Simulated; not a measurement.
# Al2Ga2As4CO: the cost of one run

Method: DFT PBE+D3(BJ), scalar-relativistic, plane waves, PAW.

2 further runs of the same task are left out: 2 set aside as unsound or not needed.

## Step 1: The starting structure

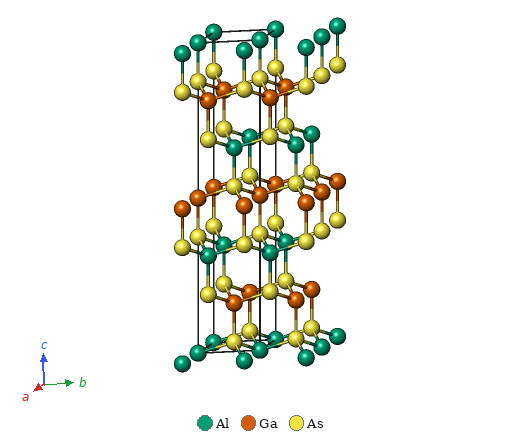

The starting structure, seen slightly off an axis (aluminium teal, gallium orange, arsenic yellow). 2×2×1 cells are drawn. Atoms on the faces are drawn again on the opposite ones. The cell drawn here is the conventional one.

Coordinates:

```
Al Ga As
1.0
     2.00566    1.15797    6.54588
    -2.00566    1.15797    6.54588
     0.00000   -2.31594    6.54588
Al Ga As
1 1 2
Direct
  0.99976 0.99976 0.99976
  0.50013 0.50013 0.50013
  0.12484 0.12484 0.12484
  0.62527 0.62527 0.62527
```

The structure comes from the Materials Project (structure only).

## Step 6: Plan of the scan

Atoms count from 1 in the order of the input.

CO (O end down) is moved over the surface cell at a fixed height above a rigid substrate; the origin of the map has the adsorbate above As8; the height is held at 2.90 Å.

The axes are (1) position of O9 along the first surface vector, from above As8: 6 values from 0.000 to 0.833, periodic; (2) position of O9 along the second surface vector, from above As8: 6 values from 0.000 to 0.833, periodic.

Nothing else is relaxed. Points are written as (first, second).

The two vectors of the plane (Å): (4.011, 0.000, 0.000); (-2.005, 3.473, 0.000).

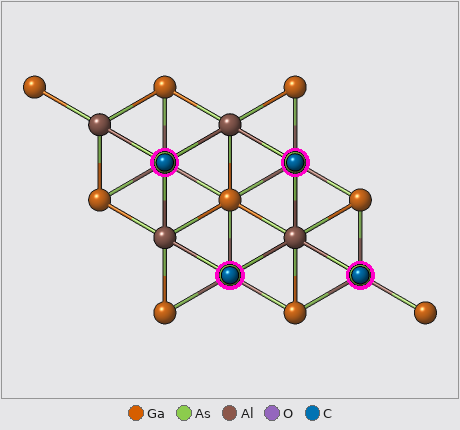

The geometry at (0/6, 0/6) of the map's two axes. Rings mark the moved atoms.

(The set-up runs are not shown.)

## Step 7: Point (0/6, 0/6) of the map's two axes

input.yaml reads:

```yaml
crystal:
  lattice:
    - [4.0106007641, 0.0, 0.0]
    - [-2.0053003821, 3.4732821462, 0.0]
    - [0.0, 0.0, 29.669743956]
  atoms:
    - { symbol: Ga, position: [0.3333333333, 0.6666666667, 0.1348174762] }
    - { symbol: As, position: [0.6666666667, 0.3333333333, 0.162721339] }
    - { symbol: Al, position: [0.6666666667, 0.3333333333, 0.245418319] }
    - { symbol: As, position: [0.0, 0.0, 0.2725183859] }
    - { symbol: Ga, position: [0.0, 0.0, 0.3573576615] }
    - { symbol: As, position: [0.3333333333, 0.6666666667, 0.384049748] }
    - { symbol: Al, position: [0.3333333333, 0.6666666667, 0.4690105221] }
    - { symbol: As, position: [0.6666666667, 0.3333333333, 0.4961196827] }
    - { symbol: O, position: [0.6666666667, 0.3333333333, 0.5938623529] }
    - { symbol: C, position: [0.6666666667, 0.3333333333, 0.6326223773] }
basis:
  ecutwfc: 420
kpoints:
  mp_grid: { grid: [9, 9, 1] }
hamiltonian:
  xc: pbe
  pseudopotentials: { kind: paw, paw: { folder: soft_1 } }
  dispersion: d3bj
scf:
  occupations: { method: gaussian, width: 0.05 }
output:
  forces: true
  eigenvalues: true
efield:
  axis: 3
  dipole_correction: true
  ramp_width: 0.04
```

Launch:

```console
> dft run input.yaml --threads 1 --pin off --max-ram 3072MiB --backend cpu --events-out ev --progress --plain --runs-dir out
```

What time and memory should one allow on 1 thread of Arm Neoverse N1, shared host?

About 2.4 min, with a peak of 0.65 GiB.
